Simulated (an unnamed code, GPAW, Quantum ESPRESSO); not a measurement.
# Monolayer T-TiI2: surface electronic structure, part 5 of 7

Aim: the bands that angle-resolved photoemission would see on monolayer T-TiI2, and the vacuum level. Spin–orbit coupling is left out of the bands unless a step names it.

unnamed code, Quantum ESPRESSO 7.5 and GPAW 26.7.0; DFT, LDA, plane-wave PAW, default files, scalar-relativistic (the session's first sound run).

So far, work function, upper face (eV): step 3 (relaxing the atoms, LDA) 3.72; step 4 (layer-resolved bands, DOS and potential, LDA) 3.72; step 5 (with PBEsol) 3.51; step 7 (Quantum ESPRESSO: planar potential) 3.74.

## (8) Projected DOS and spectra

Level of this step: DFT, LDA, plane waves, ultrasoft GBRV pseudopotentials, scalar-relativistic (Quantum ESPRESSO).

projwfc.x splits the states by atom and shell, which the spectra need, since each shell has its own cross section.

Contents of projwfc.in:

```
&projwfc
  prefix = 'pes'
  outdir = './tmp'
  filpdos = 'pes'
  ngauss = 0
  degauss = 0.01102
  DeltaE = 0.05
  Emin = -29.36
  Emax = 12.64
/
```

Launch:

```console
$ OMP_NUM_THREADS=1 mpirun -n 4 projwfc.x -in projwfc.in > projwfc.out
```

The log of the run:

```text
[banner, memory and clock lines left out]
Program PROJWFC v.7.5 starts

          URL

     ./tmp/pes.save/

     IMPORTANT: XC functional enforced from input :
     Exchange-correlation= PZ
                           (   1   1   0   0   0   0   0)
     Any further DFT definition will be discarded
     Please, verify this is what you really want

     Check: negative core charge=   -0.000003

     negative rho (up, down):  3.147E-03 0.000E+00

     Gaussian broadening (read from input): ngauss,degauss=   0    0.011020

     Calling projwave ....
     one sub-group per band group will be used

     linear algebra parallelized on   4 procs

  Problem Sizes
  natomwfc =           18
  nx       =            9
  nbnd     =           21
  nkstot   =           19
  npwx     =         1748
  nkb      =           54

     Atomic states used for projection
     (read from pseudopotential files):

     state #   1: atom   1 (I  ), wfc  1 (l=0 m= 1)
     state #   2: atom   1 (I  ), wfc  2 (l=1 m= 1)
     state #   3: atom   1 (I  ), wfc  2 (l=1 m= 2)
     state #   4: atom   1 (I  ), wfc  2 (l=1 m= 3)
     state #   5: atom   2 (Ti ), wfc  1 (l=0 m= 1)
     state #   6: atom   2 (Ti ), wfc  2 (l=1 m= 1)
     state #   7: atom   2 (Ti ), wfc  2 (l=1 m= 2)
     state #   8: atom   2 (Ti ), wfc  2 (l=1 m= 3)
     state #   9: atom   2 (Ti ), wfc  3 (l=0 m= 1)
     state #  10: atom   2 (Ti ), wfc  4 (l=2 m= 1)
     state #  11: atom   2 (Ti ), wfc  4 (l=2 m= 2)
     state #  12: atom   2 (Ti ), wfc  4 (l=2 m= 3)
     state #  13: atom   2 (Ti ), wfc  4 (l=2 m= 4)
     state #  14: atom   2 (Ti ), wfc  4 (l=2 m= 5)
     state #  15: atom   3 (I  ), wfc  1 (l=0 m= 1)
     state #  16: atom   3 (I  ), wfc  2 (l=1 m= 1)
     state #  17: atom   3 (I  ), wfc  2 (l=1 m= 2)
     state #  18: atom   3 (I  ), wfc  2 (l=1 m= 3)

 k =   0.0000000000  0.0000000000  0.0000000000
==== e(   1) =   -56.40794 eV ====
     psi = 0.988*[#   5]+0.005*[#   2]+0.005*[#  16]
    |psi|^2 = 1.000
==== e(   2) =   -33.04036 eV ====
     psi = 0.499*[#   7]+0.499*[#   8]
    |psi|^2 = 0.999
==== e(   3) =   -33.04036 eV ====
     psi = 0.499*[#   7]+0.499*[#   8]
    |psi|^2 = 0.999
==== e(   4) =   -32.93786 eV ====
     psi = 0.993*[#   6]+0.002*[#   1]+0.002*[#  15]
    |psi|^2 = 0.999
==== e(   5) =   -14.55234 eV ====
     psi = 0.384*[#   1]+0.384*[#  15]+0.225*[#   9]+0.003*[#   5]+0.002*[#   2]
          +0.002*[#  16]
    |psi|^2 = 1.000
==== e(   6) =   -13.90973 eV ====
     psi = 0.496*[#   1]+0.496*[#  15]+0.004*[#   6]
    |psi|^2 = 0.998
==== e(   7) =    -5.51541 eV ====
     psi = 0.388*[#   2]+0.388*[#  16]+0.098*[#   9]+0.055*[#  10]+0.028*[#   1]
          +0.028*[#  15]+0.008*[#   5]
    |psi|^2 = 0.992
==== e(   8) =    -3.06835 eV ====
     psi = 0.497*[#   2]+0.497*[#  16]+0.002*[#   6]
    |psi|^2 = 0.997
==== e(   9) =    -3.03708 eV ====
     psi = 0.173*[#   3]+0.173*[#   4]+0.173*[#  17]+0.173*[#  18]+0.103*[#  13]
          +0.103*[#  14]+0.045*[#  11]+0.045*[#  12]
    |psi|^2 = 0.985
==== e(  10) =    -3.03708 eV ====
     psi = 0.173*[#   3]+0.173*[#   4]+0.173*[#  17]+0.173*[#  18]+0.103*[#  13]
          +0.103*[#  14]+0.045*[#  11]+0.045*[#  12]
    |psi|^2 = 0.985
==== e(  11) =    -1.57732 eV ====
     psi = 0.248*[#   3]+0.248*[#   4]+0.248*[#  17]+0.248*[#  18]
    |psi|^2 = 0.994
==== e(  12) =    -1.57732 eV ====
     psi = 0.248*[#   3]+0.248*[#   4]+0.248*[#  17]+0.248*[#  18]
    |psi|^2 = 0.994
==== e(  13) =     0.43921 eV ====
     psi = 0.288*[#  11]+0.288*[#  12]+0.172*[#  13]+0.172*[#  14]
    |psi|^2 = 0.922
==== e(  14) =     0.43921 eV ====
     psi = 0.288*[#  11]+0.288*[#  12]+0.172*[#  13]+0.172*[#  14]
    |psi|^2 = 0.922
==== e(  15) =     0.56113 eV ====
     psi = 0.829*[#  10]+0.025*[#   2]+0.025*[#  16]+0.007*[#   9]+0.002*[#   1]
          +0.002*[#  15]
    |psi|^2 = 0.890
==== e(  16) =     2.26047 eV ====
     psi = 0.194*[#  13]+0.194*[#  14]+0.134*[#  11]+0.134*[#  12]+0.076*[#   3]
          +0.076*[#   4]+0.076*[#  17]+0.076*[#  18]
    |psi|^2 = 0.960
[...]
psi = 0.194*[#  13]+0.194*[#  14]+0.134*[#  11]+0.134*[#  12]+0.076*[#   3]
          +0.076*[#   4]+0.076*[#  17]+0.076*[#  18]
[...]
psi = 0.276*[#   9]+0.036*[#   1]+0.036*[#  15]+0.031*[#   2]+0.031*[#  16]
          +0.007*[#  10]
[...]
psi = 0.110*[#   9]+0.014*[#   1]+0.014*[#  15]+0.013*[#   2]+0.013*[#  16]

[...]
k =   0.0000000000  0.0962250449  0.0000000000
[...]
psi = 0.988*[#   5]+0.005*[#   2]+0.005*[#  16]
[...]
psi = 0.498*[#   7]+0.498*[#   8]
[...]
psi = 0.498*[#   7]+0.498*[#   8]
[...]
psi = 0.993*[#   6]+0.002*[#   1]+0.002*[#  15]
[...]
psi = 0.388*[#   1]+0.388*[#  15]+0.215*[#   9]+0.003*[#   5]+0.002*[#   2]
          +0.002*[#  16]
[...]
psi = 0.494*[#   1]+0.494*[#  15]+0.004*[#   6]
[...]
psi = 0.389*[#   2]+0.389*[#  16]+0.099*[#   9]+0.053*[#  10]+0.028*[#   1]
          +0.028*[#  15]+0.007*[#   5]
[...]
psi = 0.198*[#   2]+0.198*[#  16]+0.102*[#   3]+0.102*[#   4]+0.102*[#  17]
          +0.102*[#  18]+0.064*[#  13]+0.064*[#  14]+0.027*[#  11]+0.027*[#  12]

[...]
psi = 0.176*[#   3]+0.176*[#   4]+0.176*[#  17]+0.176*[#  18]+0.095*[#  13]
          +0.095*[#  14]+0.047*[#  11]+0.047*[#  12]
[...]
psi = 0.296*[#   2]+0.296*[#  16]+0.080*[#   3]+0.080*[#   4]+0.080*[#  17]
          +0.080*[#  18]+0.028*[#  13]+0.028*[#  14]+0.009*[#  11]+0.009*[#  12]
          +0.002*[#   6]
[...]
psi = 0.228*[#   3]+0.228*[#   4]+0.228*[#  17]+0.228*[#  18]+0.016*[#   9]
          +0.015*[#  10]+0.012*[#  11]+0.012*[#  12]+0.007*[#   1]+0.007*[#  15]
          +0.002*[#   2]+0.002*[#  16]+0.001*[#  13]+0.001*[#  14]
[...]
psi = 0.238*[#   3]+0.238*[#   4]+0.238*[#  17]+0.238*[#  18]+0.015*[#  11]
          +0.015*[#  12]+0.003*[#  13]+0.003*[#  14]
[...]
+0.004*[#   2]+0.004*[#   9]+0.004*[#  16]+0.003*[#   3]+0.003*[#   4]
          +0.003*[#  17]+0.003*[#  18]+0.001*[#   1]+0.001*[#  15]
[...]
+0.010*[#   4]+0.010*[#  17]+0.010*[#  18]
[...]
+0.024*[#   2]+0.024*[#  16]+0.009*[#   3]+0.009*[#   4]+0.009*[#  17]
          +0.009*[#  18]
[...]
+0.060*[#   4]+0.060*[#  17]+0.060*[#  18]+0.003*[#   1]+0.003*[#  15]
          +0.002*[#   2]+0.002*[#  16]
[...]
k =   0.0000000000  0.4811252244  0.0000000000
[...]
+0.001*[#  15]
[...]
+0.001*[#  18]
[...]
+0.002*[#   8]
[...]
+0.001*[#   8]
[...]
+0.003*[#   1]+0.003*[#  15]+0.003*[#  10]+0.002*[#   6]
[...]
+0.001*[#   4]+0.001*[#  15]+0.001*[#  17]+0.001*[#  18]
[...]
k =   0.0000000000 -0.5773502693  0.0000000000
[...]
psi = 0.469*[#  13]+0.469*[#  14]+0.019*[#  11]+0.019*[#  12]
[...]
psi = 0.005*[#   2]+0.005*[#  16]
[...]
k =   0.0833333333  0.1443375673  0.0000000000
[...]
psi = 0.988*[#   5]+0.004*[#   2]+0.004*[#  16]
[...]
psi = 0.498*[#   7]+0.498*[#   8]
[...]
psi = 0.498*[#   7]+0.498*[#   8]
[...]
psi = 0.993*[#   6]+0.002*[#   1]+0.002*[#  15]
[...]
psi = 0.009*[#  13]+0.009*[#  14]
[...]
k =   0.0833333333  0.2405626122  0.0000000000
[...]
psi = 0.988*[#   5]+0.003*[#   2]+0.003*[#  16]
[...]
psi = 0.497*[#   7]+0.497*[#   8]+0.001*[#   2]+0.001*[#  16]
[...]
psi = 0.498*[#   7]+0.498*[#   8]
[...]
psi = 0.992*[#   6]+0.001*[#   1]+0.001*[#  15]
[...]
k =   0.0833333333  0.3367876571  0.0000000000
[...]
psi = 0.496*[#   7]+0.496*[#   8]+0.002*[#   2]+0.002*[#  16]
[...]
psi = 0.498*[#   7]+0.498*[#   8]
[...]
k =   0.0833333333  0.4330127019  0.0000000000
[...]
psi = 0.497*[#   7]+0.497*[#   8]
[...]
k =   0.0833333333  0.5292377468  0.0000000000
[...]
k =   0.1666666667  0.2886751346  0.0000000000
[...]
psi = 0.496*[#   7]+0.496*[#   8]+0.002*[#   2]+0.002*[#  16]
[...]
psi = 0.498*[#   7]+0.498*[#   8]
[...]
k =   0.1666666667  0.3849001795  0.0000000000
[...]
psi = 0.497*[#   7]+0.497*[#   8]
[...]
k =   0.1666666667  0.4811252244  0.0000000000
[...]
psi = 0.497*[#   7]+0.497*[#   8]
[...]
+0.002*[#  18]+0.002*[#  13]+0.002*[#  14]
[...]
k =   0.1666666667  0.5773502693  0.0000000000
[...]
psi = 0.497*[#   7]+0.497*[#   8]
[...]
+0.014*[#  17]+0.014*[#  18]+0.006*[#   1]+0.006*[#  15]
[...]
+0.003*[#  12]
[...]
+0.002*[#  18]+0.002*[#  11]+0.002*[#  12]
[...]
+0.004*[#  18]+0.003*[#  13]+0.003*[#  14]
[...]
k =   0.2500000000  0.4330127019  0.0000000000
[...]
+0.001*[#  15]
[...]
psi = 0.497*[#   7]+0.497*[#   8]
[...]
+0.004*[#  14]
[...]
+0.013*[#  15]+0.005*[#  10]+0.005*[#   5]
[...]
+0.002*[#   6]+0.002*[#   7]+0.002*[#   8]
[...]
+0.017*[#  14]+0.007*[#  10]+0.003*[#   1]+0.003*[#  15]
[...]
+0.047*[#  12]+0.004*[#   2]+0.004*[#  16]+0.003*[#   6]
[...]
+0.005*[#   1]+0.005*[#  15]+0.002*[#   6]
[...]
+0.006*[#  14]+0.003*[#   1]+0.003*[#  15]+0.003*[#   9]
[...]
psi = 0.017*[#  13]+0.017*[#  14]+0.007*[#  11]+0.007*[#  12]
[...]
k =   0.2500000000  0.5292377468  0.0000000000
[...]
+0.001*[#  15]
[...]
psi = 0.496*[#   7]+0.496*[#   8]+0.001*[#   2]+0.001*[#  16]
[...]
+0.001*[#   8]
[...]
+0.004*[#  14]+0.001*[#   9]+0.001*[#   2]+0.001*[#  16]
[...]
+0.005*[#   9]+0.004*[#   1]+0.004*[#  15]+0.003*[#  10]
[...]
+0.005*[#   1]+0.005*[#  15]+0.001*[#   9]
[...]
+0.012*[#  10]+0.004*[#   1]+0.004*[#  15]+0.002*[#   9]
[...]
+0.008*[#   1]+0.008*[#  15]+0.006*[#  10]+0.005*[#   9]
[...]
+0.003*[#   5]+0.002*[#   1]+0.002*[#  15]
[...]
+0.002*[#  14]
[...]
k =   0.3333333333  0.5773502692  0.0000000000
[...]
psi = 0.495*[#   7]+0.495*[#   8]+0.002*[#   2]+0.002*[#  16]
[...]
psi = 0.495*[#   7]+0.495*[#   8]+0.002*[#   2]+0.002*[#  16]
[...]
+0.019*[#  10]+0.006*[#   5]
[...]
+0.051*[#  16]+0.029*[#  11]+0.029*[#  12]+0.006*[#  13]+0.006*[#  14]
          +0.003*[#   7]+0.003*[#   8]
[...]
+0.051*[#  16]+0.029*[#  11]+0.029*[#  12]+0.006*[#  13]+0.006*[#  14]
          +0.003*[#   7]+0.003*[#   8]
[...]
+0.030*[#  14]+0.021*[#   3]+0.021*[#   4]+0.021*[#  17]+0.021*[#  18]
          +0.005*[#   1]+0.005*[#  15]
[...]
psi = 0.386*[#   2]+0.386*[#  16]+0.035*[#  11]+0.035*[#  12]+0.030*[#  13]
          +0.030*[#  14]+0.021*[#   3]+0.021*[#   4]+0.021*[#  17]+0.021*[#  18]
          +0.005*[#   1]+0.005*[#  15]
[...]
psi = 0.884*[#  10]+0.037*[#   9]
[...]
==== e(  14) =     1.08347 eV ====
     psi = 0.329*[#  13]+0.329*[#  14]+0.105*[#  11]+0.105*[#  12]+0.014*[#   2]
          +0.014*[#  16]+0.010*[#   3]+0.010*[#   4]+0.010*[#  17]+0.010*[#  18]

    |psi|^2 = 0.934
==== e(  15) =     1.08347 eV ====
     psi = 0.329*[#  13]+0.329*[#  14]+0.105*[#  11]+0.105*[#  12]+0.014*[#   2]
          +0.014*[#  16]+0.010*[#   3]+0.010*[#   4]+0.010*[#  17]+0.010*[#  18]

    |psi|^2 = 0.934
==== e(  16) =     2.09896 eV ====
     psi = 0.275*[#  11]+0.275*[#  12]+0.102*[#  13]+0.102*[#  14]+0.037*[#   2]
          +0.037*[#  16]+0.016*[#   3]+0.016*[#   4]+0.016*[#  17]+0.016*[#  18]
          +0.006*[#   1]+0.006*[#  15]
    |psi|^2 = 0.906
==== e(  17) =     2.09896 eV ====
     psi = 0.275*[#  11]+0.275*[#  12]+0.102*[#  13]+0.102*[#  14]+0.037*[#   2]
          +0.037*[#  16]+0.016*[#   3]+0.016*[#   4]+0.016*[#  17]+0.016*[#  18]
          +0.006*[#   1]+0.006*[#  15]
    |psi|^2 = 0.906
==== e(  18) =     4.42570 eV ====
     psi = 0.446*[#   9]+0.051*[#  10]+0.039*[#   3]+0.039*[#   4]+0.039*[#  17]
          +0.039*[#  18]+0.003*[#   5]
    |psi|^2 = 0.657
==== e(  19) =     5.38817 eV ====
     psi = 0.035*[#  11]+0.035*[#  12]+0.008*[#   2]+0.008*[#  16]+0.003*[#  13]
          +0.003*[#  14]
    |psi|^2 = 0.092
==== e(  20) =     5.38817 eV ====
     psi = 0.035*[#  11]+0.035*[#  12]+0.008*[#   2]+0.008*[#  16]+0.003*[#  13]
          +0.003*[#  14]
    |psi|^2 = 0.092
==== e(  21) =     6.38359 eV ====

    |psi|^2 = 0.001

Lowdin Charges:

     Atom #   1: total charge =   7.1968, s =  1.9276,
     Atom #   1: total charge =   7.1968, p =  5.2692, pz=  1.7815, px=  1.7439, py=  1.7439,
     Atom #   1: total charge =   7.1968, d =  0.0000, dz2=  0.0000, dxz=  0.0000, dyz=  0.0000, dx2-y2=  0.0000, dxy=  0.0000,
     Atom #   2: total charge =  11.2106, s =  2.5053,
     Atom #   2: total charge =  11.2106, p =  5.9951, pz=  1.9986, px=  1.9983, py=  1.9983,
     Atom #   2: total charge =  11.2106, d =  2.7102, dz2=  0.6128, dxz=  0.5413, dyz=  0.5413, dx2-y2=  0.5074, dxy=  0.5074,
     Atom #   3: total charge =   7.1968, s =  1.9276,
     Atom #   3: total charge =   7.1968, p =  5.2692, pz=  1.7815, px=  1.7439, py=  1.7439,
     Atom #   3: total charge =   7.1968, d =  0.0000, dz2=  0.0000, dxz=  0.0000, dyz=  0.0000, dx2-y2=  0.0000, dxy=  0.0000,
     Spilling Parameter:   0.0152
```

This step gave:

```yaml
share_of_occupied_states_in_no_projected_shell: 0.0215 of the occupied states in the window
dos_at_the_fermi_level: 3.042 states/eV/cell
```

This run's widths, added to any smearing of the DOS itself: Gaussian 0.15 eV, Lorentzian 0.2 eV plus 0.08 an eV of depth. Table of intensity by binding energy, zero at the Fermi level; values in % of the maximum within 13 eV:

```csv
binding energy (eV),21.2 eV,60 eV,100 eV,1486.7 eV,9251.7 eV
0,18.7,62.3,62.3,6.32,4.05
2,7.67,3.35,3.12,7.76,7.92
4,99.3,36.9,33.6,99.4,99.4
6,49.9,11.2,9.79,54.8,57.0
8,3.05,0.959,0.937,3.97,4.84
10,0.977,0.549,0.668,2.61,4.33
12,-,0.994,1.47,5.79,11.5
14,-,8.44,13.4,52.8,109
16,-,1.67,2.63,10.5,21.6
```

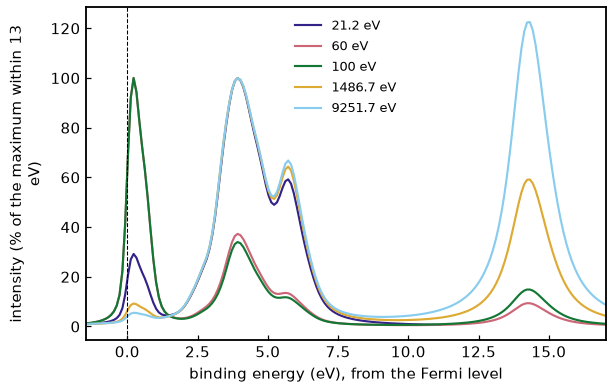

Intensity, plotted against binding energy.

Spectra as before, but with a recipe of its own (widths, and in some runs the light), which changes peak heights and what is resolved: Gaussian 0.15 eV, Lorentzian 0.2 eV plus 0.08 times the binding energy, linear light, analyser at 0°, emission 30° from the normal, Fermi edge at 300 K; some photon energies differ too.

[end of part 5 of 7]

[Logs are printed without paths, hosts, clocks, repeated set-up lines and the standing remarks that a program may print on its own settings, such as how far it seeks lower states.]

[Hosts, paths, dates, database ids (printed as entryN), source tags and the programs' standing remarks are cut or masked in the printed files.]

[Maps of the electrostatic potential energy from the unnamed code leave out the sawtooth potential of an applied field or a dipole correction, so their vacuum need not be flat; work functions include it.]
